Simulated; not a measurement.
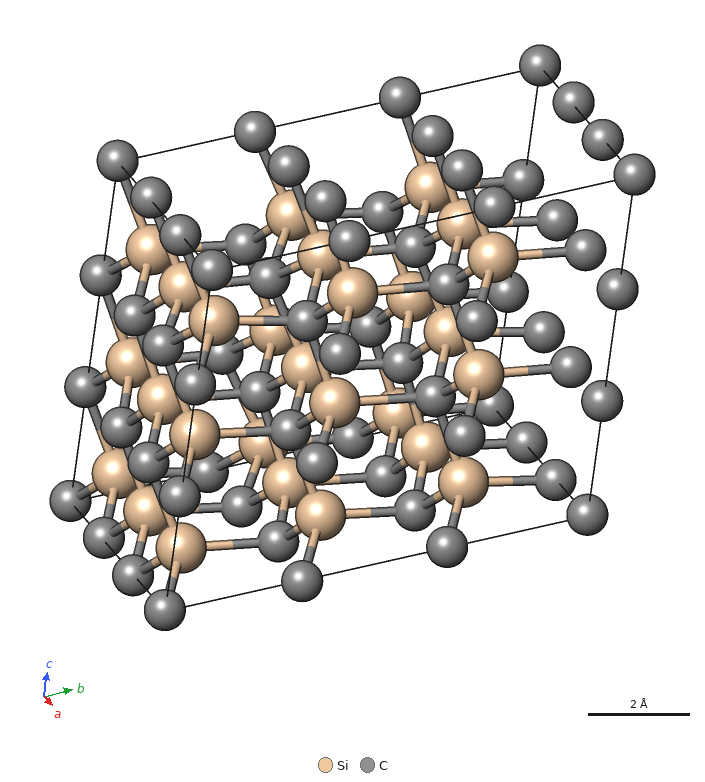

**Figure 1.** The structure as given in the input (ball-and-stick view of the cell of the calculation, set on other vectors, seen slightly off an axis). An atom can appear more than once, as a periodic image. Near neighbours in the periodic cell (some may lie outside the picture): Si has 4 C at 1.73 to 2.05 Å; C has 4 Si at 1.73 to 2.05 Å.

## Run report: SiC, geometry relaxation (part 1 of 3)

SiC (P1, 54 atoms in the cell), computed with DFT PBE, scalar-relativistic, plane waves, PAW, no spin polarisation.

The structure derives from a Materials Project entry. It belongs to a series of runs on one base structure; here: the perfect supercell shaken and relaxed.

## Input file
```yaml
crystal:
  lattice:
    - [0.0, 6.5695889114, 6.5695889114]
    - [6.5695889114, 0.0, 6.5695889114]
    - [6.5695889114, 6.5695889114, 0.0]
  atoms:
    - { symbol: Si, position: [0.0848620458, 0.0836969653, 0.082305428] }
    - { symbol: Si, position: [0.0764781966, 0.0860575917, 0.4163650415] }
    - { symbol: Si, position: [0.0873188132, 0.0776253661, 0.7466288227] }
    - { symbol: Si, position: [0.0818759666, 0.4150712752, 0.0859209721] }
    - { symbol: Si, position: [0.0781913965, 0.4225326078, 0.4157890893] }
    - { symbol: Si, position: [0.0879697255, 0.4142066104, 0.749589193] }
    - { symbol: Si, position: [0.0818850094, 0.746500422, 0.0880897606] }
    - { symbol: Si, position: [0.0781087772, 0.7477480099, 0.4192733337] }
    - { symbol: Si, position: [0.0912117051, 0.7447885881, 0.743214129] }
    - { symbol: Si, position: [0.4096168395, 0.0838204879, 0.0797370819] }
    - { symbol: Si, position: [0.4183717888, 0.0825040685, 0.4155536002] }
    - { symbol: Si, position: [0.4148998964, 0.0843053851, 0.7427133714] }
    - { symbol: Si, position: [0.4304677763, 0.4066752242, 0.0808528853] }
    - { symbol: Si, position: [0.4087399652, 0.4129521652, 0.4212356036] }
    - { symbol: Si, position: [0.4205116396, 0.420114751, 0.7425933933] }
    - { symbol: Si, position: [0.4151411227, 0.7533152728, 0.0852825956] }
    - { symbol: Si, position: [0.4184505461, 0.7484667971, 0.4135648519] }
    - { symbol: Si, position: [0.4210836672, 0.7507906224, 0.7507556377] }
    - { symbol: Si, position: [0.747938256, 0.0899530992, 0.0792437416] }
    - { symbol: Si, position: [0.7500537299, 0.0787181176, 0.4094468387] }
    - { symbol: Si, position: [0.7513715732, 0.0928565428, 0.7408999088] }
    - { symbol: Si, position: [0.7536956613, 0.4155886214, 0.0866510711] }
    - { symbol: Si, position: [0.7579179385, 0.4143427088, 0.4203534962] }
    - { symbol: Si, position: [0.7462457734, 0.4125116191, 0.74694513] }
    - { symbol: Si, position: [0.7384448885, 0.7532732105, 0.0895078442] }
    - { symbol: Si, position: [0.739831277, 0.7468513682, 0.4256661593] }
    - { symbol: Si, position: [0.7498367489, 0.7575230208, 0.7490585519] }
    - { symbol: C, position: [0.3430496596, -0.0060908854, 0.0011635983] }
    - { symbol: C, position: [0.3349359834, -0.0028431307, 0.3366228145] }
    - { symbol: C, position: [0.3399505269, -0.0006536573, 0.6619378268] }
    - { symbol: C, position: [0.3278598668, 0.3282999784, 0.004656108] }
    - { symbol: C, position: [0.3211607916, 0.3364629935, 0.3455805124] }
    - { symbol: C, position: [0.3337299577, 0.3304798619, 0.65728422] }
    - { symbol: C, position: [0.3242933435, 0.6761003595, -0.0016272771] }
    - { symbol: C, position: [0.333300943, 0.6672739943, 0.3324101931] }
    - { symbol: C, position: [0.319481253, 0.6684958247, 0.6772063415] }
    - { symbol: C, position: [0.6708828302, 0.001173267, -0.0047038443] }
    - { symbol: C, position: [0.6706273901, -0.0069810559, 0.3301795268] }
    - { symbol: C, position: [0.6706611964, -0.0017177745, 0.6660586496] }
    - { symbol: C, position: [0.6666039699, 0.3276197023, 0.0035056547] }
    - { symbol: C, position: [0.6757265285, 0.3230516876, 0.3357427427] }
    - { symbol: C, position: [0.6655411736, 0.3327203233, 0.6705694835] }
    - { symbol: C, position: [0.6659609706, 0.6695155188, 0.0018916209] }
    - { symbol: C, position: [0.6725978549, 0.6618110387, 0.3289780441] }
    - { symbol: C, position: [0.661860973, 0.664888955, 0.6692584903] }
    - { symbol: C, position: [0.0002281328, 0.0027250753, 0.0021984632] }
    - { symbol: C, position: [-0.0037121344, -0.0018563354, 0.3336445528] }
    - { symbol: C, position: [0.0026163396, 0.005007374, 0.6560138136] }
    - { symbol: C, position: [-0.0004791081, 0.3392209382, -0.0018138462] }
    - { symbol: C, position: [0.0088619081, 0.3337404239, 0.3241741915] }
    - { symbol: C, position: [-0.003776479, 0.3351861783, 0.6681201378] }
    - { symbol: C, position: [0.00635543, 0.6713158534, -0.0021304922] }
    - { symbol: C, position: [-0.0030225286, 0.666018048, 0.3387112092] }
    - { symbol: C, position: [-0.0047030558, 0.6698597562, 0.6741930326] }
basis:
  ecutwfc: 420
  xc_grid: 2
kpoints:
  mp_grid: { grid: [2, 2, 2], shift: [0.0, 0.0, 0.0] }
hamiltonian:
  xc: pbe
scf:
  occupations: { method: gaussian, width: 0.02 }
output:
  forces: true
  stress: false
  eigenvalues: true
relax:
  adjacent_minimum: "off"
  f_tol: 0.03
  max_steps: 25
```

Run as:
```bash
dft run input.yaml --threads 8 --pin off --max-ram 16384MiB --backend cpu --events-out ev --progress --plain --runs-dir out
```

## Log
```
Engine: dft, aarch64-unknown-linux-gnu
Pseudopotentials: kind: paw
Pseudopotential: Si, paw, valence charge 4, recommended cutoff 420 eV (normal), Si.paw
Pseudopotential: C, paw, valence charge 4, recommended cutoff 420 eV (normal), C.paw
Functional definition: PBE
  parameter kappa = 0.804
  parameter beta = 0.06672455060314922
  exchange = pbe_x(kappa = kappa, mu = beta*pi^2/3)
  correlation = pbe_c(beta = beta)
Crystal: 54 atoms, lattice volume = 567.080 Å³
Basis set: ecut = 420 eV, 11017 PW (Γ), exchange–correlation on 128×128×128 points (8 copies of the dense FFT grid, shifted against one another)
Bands: 162, of which v1, the nominal top of the filled ones, is band 108 counted from 1 (107 counted from 0)
Symmetry: 1 space group operations
Space group: P1 (ITA 1), of the structure as read, at distance tolerance 8.3e-5 Å
k-points: 8
Non-local potential: Si, projectors of the file, l = 0: 2, l = 1: 2, l = 2: 2
Non-local potential: C, projectors of the file, l = 0: 2, l = 1: 2, l = 2: 1
PAW form: soft (Blöchl's): semilocal exchange-correlation on the pseudo side does not see the compensation charge
PAW one-centre angular grid: Si, 110 points (default); XC on 64 Gauss nodes
PAW one-centre angular grid: C, 110 points (default); XC on 64 Gauss nodes
Initial density: superposition of atomic densities (neutral atoms: chi_scale 0, normalization atom), corrected by the library's trained network
Initial wavefunctions: pseudopotential atomic-orbital guess
Functional: x = pbe(κ = 0.804, μ = 0.2195149727645171), c = pbe(β = 0.06672455060314922)
SCF iter   1: F=—  HF=-23949.934169 eV  |F-HF|=—  |Δ(HF+E_count)|=         —  Δρ=1.99e-3  dr2=2.25e-2  ethr=1.77e-3  ⟨swp⟩=6.0  Hψ=5820  notcnv=0  defer=182
preconditioner: auto → Resta (q_TF=auto, 2.323 Å⁻¹)  ε∞=4.8  [insulator: Δε(μ)=1.142 eV  Ē_g=11.799 eV  σ=0.020 eV  W_gap=1.00  n_scr=112 (ndim 8)  ℏωp=22.9 eV  f_vac=0.000  D(μ)=0.00/eV (n_scr^D=0)  ε∞_Penn≈4.8]
SCF iter   2: F=—  HF=-23949.935730 eV  |F-HF|=—  |Δ(HF+E_count)|=   1.56e-3  Δρ=8.48e-4  dr2=3.08e-3  ethr=1.04e-5  ⟨swp⟩=2.1  Hψ=2097  notcnv=0  defer=372
SCF iter   3: F=—  HF=-23949.937064 eV  |F-HF|=—  |Δ(HF+E_count)|=   1.33e-3  Δρ=2.49e-4  dr2=2.36e-4  ethr=1.43e-6  ⟨swp⟩=2.0  Hψ=1560  notcnv=0  defer=372
SCF iter   4: F=—  HF=-23949.937236 eV  |F-HF|=—  |Δ(HF+E_count)|=   1.72e-4  Δρ=5.09e-5  dr2=1.53e-5  ethr=1.09e-7  ⟨swp⟩=2.0  Hψ=1776  notcnv=0  defer=372
iter 5 did not close the SCF: its close was put off for the readings that it lacked (scf_convergence_deferred on its scf_iter line)
SCF iter   5: F=-23949.937238 eV  HF=-23949.937238 eV  |F-HF|=5.43e-7  |Δ(HF+E_count)|=   1.47e-6  Δρ=1.61e-5  dr2=1.21e-6  ethr=7.09e-9  ⟨swp⟩=2.0  Hψ=1771  notcnv=0  defer=372
SCF iter   6: F=-23949.937238 eV  HF=-23949.937238 eV  |F-HF|=2.65e-8  |Δ(HF+E_count)|=   7.91e-7  Δρ=4.48e-6  dr2=1.18e-7  ethr=5.61e-10  ⟨swp⟩=12.0  Hψ=6989  notcnv=0
SCF 1 converged in 6 iterations: F = -23949.937238 eV  dr2 = 1.18e-7
  greatest PAW one-centre occupation: 0.654 electrons in one spin orbital (limit 2), on the C atom at site 41 (counted from 0), in its partial waves of l = 0
relax step   1: F+E_penalty+E_count = -23949.93723839 eV  Δ(F+E_penalty+E_count) = +0.000e0 eV  max|allowed force component| = 3.527e0 eV/Å  Δτ_max = 0.0000 Å  (6 SCF iters, dr2 threshold 2.25e-5 eV, accepted)
Initial density: handed on by an earlier stage of this run
Initial wavefunctions: those handed on with the density
iter 1 solved again at ethr=2.98e-4 eV; its pass at ethr=3.10e-3 eV (dr2=6.43e-1 eV) is discarded
SCF iter   1: F=—  HF=-23952.417916 eV  |F-HF|=—  |Δ(HF+E_count)|=         —  Δρ=9.95e-3  dr2=6.45e-1  ethr=2.98e-4  ⟨swp⟩=1.1  Hψ=4835  notcnv=0  defer=384
preconditioner: auto → Resta (q_TF=auto, 2.323 Å⁻¹)  ε∞=4.7  [insulator: Δε(μ)=1.314 eV  Ē_g=11.847 eV  σ=0.020 eV  W_gap=1.00  n_scr=112 (ndim 8)  ℏωp=22.9 eV  f_vac=0.000  D(μ)=0.00/eV (n_scr^D=0)  ε∞_Penn≈4.7]
SCF iter   2: F=—  HF=-23952.253652 eV  |F-HF|=—  |Δ(HF+E_count)|=   1.64e-1  Δρ=4.71e-3  dr2=1.34e-1  ethr=2.98e-4  ⟨swp⟩=2.9  Hψ=1689  notcnv=0  defer=384
SCF iter   3: F=—  HF=-23952.216095 eV  |F-HF|=—  |Δ(HF+E_count)|=   3.76e-2  Δρ=9.74e-4  dr2=4.52e-3  ethr=6.19e-5  ⟨swp⟩=2.4  Hψ=1609  notcnv=0  defer=384
SCF iter   4: F=—  HF=-23952.215907 eV  |F-HF|=—  |Δ(HF+E_count)|=   1.87e-4  Δρ=2.73e-4  dr2=4.50e-4  ethr=2.09e-6  ⟨swp⟩=2.0  Hψ=1888  notcnv=0  defer=384
SCF iter   5: F=-23952.215925 eV  HF=-23952.215924 eV  |F-HF|=9.87e-7  |Δ(HF+E_count)|=   1.67e-5  Δρ=4.91e-5  dr2=1.41e-5  ethr=4.63e-8  ⟨swp⟩=12.5  Hψ=7997  notcnv=0
SCF 2 converged in 5 iterations: F = -23952.215925 eV  dr2 = 1.41e-5
  greatest PAW one-centre occupation: 0.646 electrons in one spin orbital (limit 2), on the C atom at site 41 (counted from 0), in its partial waves of l = 0
relax step   2: F+E_penalty+E_count = -23952.21592490 eV  Δ(F+E_penalty+E_count) = -2.279e0 eV  max|allowed force component| = 1.885e0 eV/Å  Δτ_max = 0.0843 Å  (5 SCF iters, dr2 threshold 1.00e-4 eV, accepted)
SCF iter   1: F=—  HF=-23953.217131 eV  |F-HF|=—  |Δ(HF+E_count)|=         —  Δρ=8.57e-3  dr2=5.14e-1  ethr=1.33e-3  ⟨swp⟩=4.0  Hψ=2812  notcnv=0  defer=384
preconditioner: auto → Resta (q_TF=auto, 2.323 Å⁻¹)  ε∞=4.7  [insulator: Δε(μ)=1.363 eV  Ē_g=11.879 eV  σ=0.020 eV  W_gap=1.00  n_scr=112 (ndim 8)  ℏωp=22.9 eV  f_vac=0.000  D(μ)=0.00/eV (n_scr^D=0)  ε∞_Penn≈4.7]
SCF iter   2: F=—  HF=-23953.068894 eV  |F-HF|=—  |Δ(HF+E_count)|=   1.48e-1  Δρ=3.89e-3  dr2=9.37e-2  ethr=2.38e-4  ⟨swp⟩=3.0  Hψ=2102  notcnv=0  defer=384
SCF iter   3: F=—  HF=-23953.037290 eV  |F-HF|=—  |Δ(HF+E_count)|=   3.16e-2  Δρ=5.70e-4  dr2=1.36e-3  ethr=4.34e-5  ⟨swp⟩=2.6  Hψ=1666  notcnv=0  defer=384
SCF iter   4: F=—  HF=-23953.037236 eV  |F-HF|=—  |Δ(HF+E_count)|=   5.41e-5  Δρ=1.81e-4  dr2=1.65e-4  ethr=6.27e-7  ⟨swp⟩=2.0  Hψ=1753  notcnv=0  defer=384
SCF iter   5: F=-23953.037256 eV  HF=-23953.037256 eV  |F-HF|=3.06e-7  |Δ(HF+E_count)|=   1.93e-5  Δρ=3.41e-5  dr2=6.63e-6  ethr=4.63e-8  ⟨swp⟩=12.8  Hψ=7917  notcnv=0
SCF 3 converged in 5 iterations: F = -23953.037256 eV  dr2 = 6.63e-6
  greatest PAW one-centre occupation: 0.643 electrons in one spin orbital (limit 2), on the C atom at site 35 (counted from 0), in its partial waves of l = 0
relax step   3: F+E_penalty+E_count = -23953.03725589 eV  Δ(F+E_penalty+E_count) = -8.213e-1 eV  max|allowed force component| = 2.244e-2 eV/Å  Δτ_max = 0.0573 Å  (5 SCF iters, dr2 threshold 1.00e-4 eV, accepted)
iter 1 solved again at ethr=3.08e-9 eV; its pass at ethr=3.10e-3 eV (dr2=6.65e-6 eV) is discarded
SCF iter   1: F=—  HF=-23953.037256 eV  |F-HF|=—  |Δ(HF+E_count)|=         —  Δρ=3.41e-5  dr2=6.65e-6  ethr=3.08e-9  ⟨swp⟩=1.0  Hψ=3056  notcnv=0
preconditioner: auto → Resta (q_TF=auto, 2.323 Å⁻¹)  ε∞=4.7  [insulator: Δε(μ)=1.366 eV  Ē_g=11.860 eV  σ=0.020 eV  W_gap=1.00  n_scr=112 (ndim 8)  ℏωp=22.9 eV  f_vac=0.000  D(μ)=0.00/eV (n_scr^D=0)  ε∞_Penn≈4.7]
SCF iter   2: F=—  HF=-23953.037256 eV  |F-HF|=—  |Δ(HF+E_count)|=   5.99e-8  Δρ=1.95e-5  dr2=2.21e-6  ethr=3.08e-9  ⟨swp⟩=2.9  Hψ=1805  notcnv=0
SCF iter   3: F=—  HF=-23953.037257 eV  |F-HF|=—  |Δ(HF+E_count)|=   9.11e-7  Δρ=6.03e-6  dr2=2.37e-7  ethr=1.03e-9  ⟨swp⟩=2.6  Hψ=1795  notcnv=0
SCF iter   4: F=-23953.037257 eV  HF=-23953.037257 eV  |F-HF|=9.28e-10  |Δ(HF+E_count)|=   5.10e-8  Δρ=9.23e-7  dr2=4.30e-9  ethr=4.63e-11  ⟨swp⟩=5.1  Hψ=4728  notcnv=0
SCF 4 converged in 4 iterations: F = -23953.037257 eV  dr2 = 4.30e-9
relax step   4: F+E_penalty+E_count = -23953.03725736 eV  Δ(F+E_penalty+E_count) = -1.466e-6 eV  max|allowed force component| = 2.276e-2 eV/Å  Δτ_max = 0.0000 Å  (4 SCF iters, accepted)
```

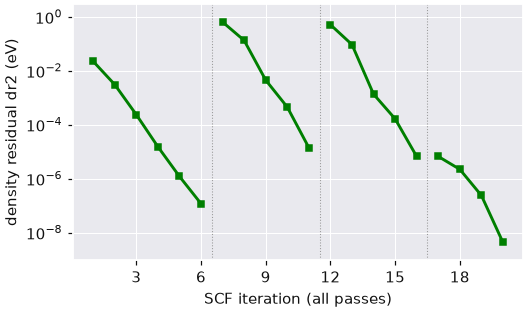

**Figure 2.** Convergence of the self-consistent field: density residual dr2 against the SCF iteration. The dotted lines part the SCF passes of the relaxation: geometry steps, rejected trials and re-solves on a re-selected basis. The passes take 6, 5, 5 and 4 iterations.

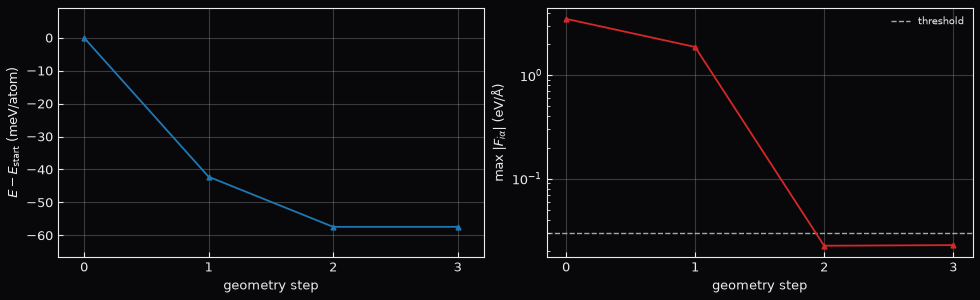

**Figure 3.** Progress of the relaxation, step by step (the first geometry is step 0 here and step 1 in the log).

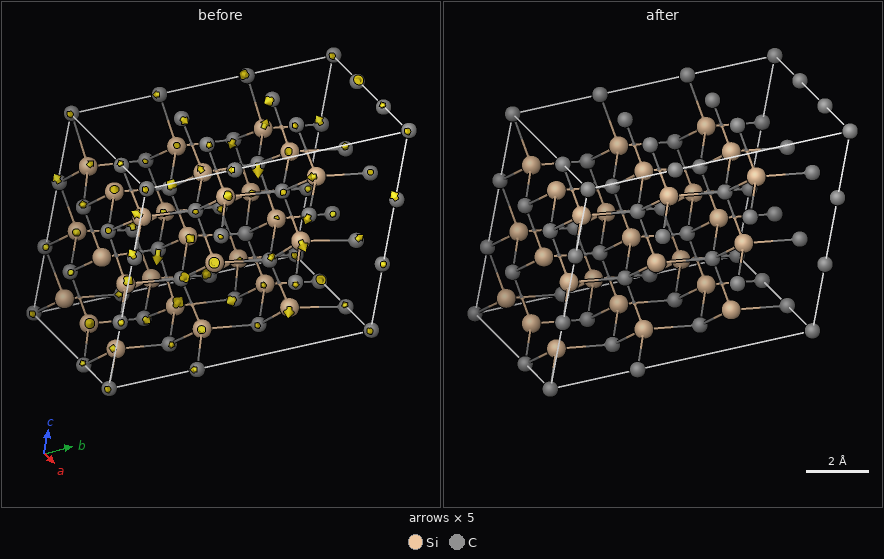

**Figure 4.** Before (left) and after (right) the relaxation, at one scale (ball-and-stick view of the cell of the calculation, seen slightly off an axis). The yellow arrows give the displacements, magnified 5 times. The energy falls by 57.4 meV per atom in 3 geometry steps. The largest force component goes from 3.5 to 0.023 eV/Å. The largest moves, 0.12 Å, are those of C32 and C36. By element the largest moves are C 0.12 Å, Si 0.11 Å. The lattice vectors keep their values. Distances before and after: Si9–C36 1.734 → 1.894 Å, Si13–C34 2.048 → 1.897 Å, Si14–C41 2.026 → 1.897 Å, Si13–C32 2.017 → 1.897 Å. Among the angles that change: Si11–C32–Si13 101.7° → 109.5°, C36–Si9–C54 116.1° → 109.5°, Si19–C38–Si26 116.0° → 109.5°. The space group (tolerance 0.01 Å) goes from P1 (No. 1) to F-43m (No. 216). (Atoms are counted from 1 in the order of the input.)

```
SCF converged after 4 iterations
Free energy (F): -23953.037257 eV
Harris-Foulkes:  -23953.037257 eV  (|F-HF|=9.28e-10)
Internal energy: -23953.037257 eV  (E = F + TS)
E sigma→0 (E₀):  -23953.037257 eV
Fermi energy:    9.983989 eV
--- Per-component energies (eV) ---
  E_band       = 744.143410
  E_kinetic    = 3644.677530
  E_local      = -2845.557345  (includes V_loc(G=0)·N_el)
  E_nonlocal   = 1394.443433
  E_hartree    = 870.726809
  E_xc         = -2841.480614
  E_vxc        = -2943.751202  (∫ρ·V_xc dr)
  E_paw        = -16524.828288  (= ΣΔE_a)
  E_vpaw       = -247.122884  (= ΣTr[D̂ρ^β])
  E_aug_tail   = 0.000307  (compensation charges beyond the density's cutoff)
  E_ewald      = -7651.019089
  E_smearing   = -0.000000  (= −TS)
  E_closure    = 0.000000  (closes the sum)
  Σ components = -23953.037257   (vs F -23953.037257, Δ=0.00e0)
```

Run time: the PBE relaxation behind this (54 atoms in its input) took 29 s (wall time) on 8 threads of Arm Neoverse V2, with a peak memory of 3.7 GiB. The host was shared, so the time is rough. The program was a development build.
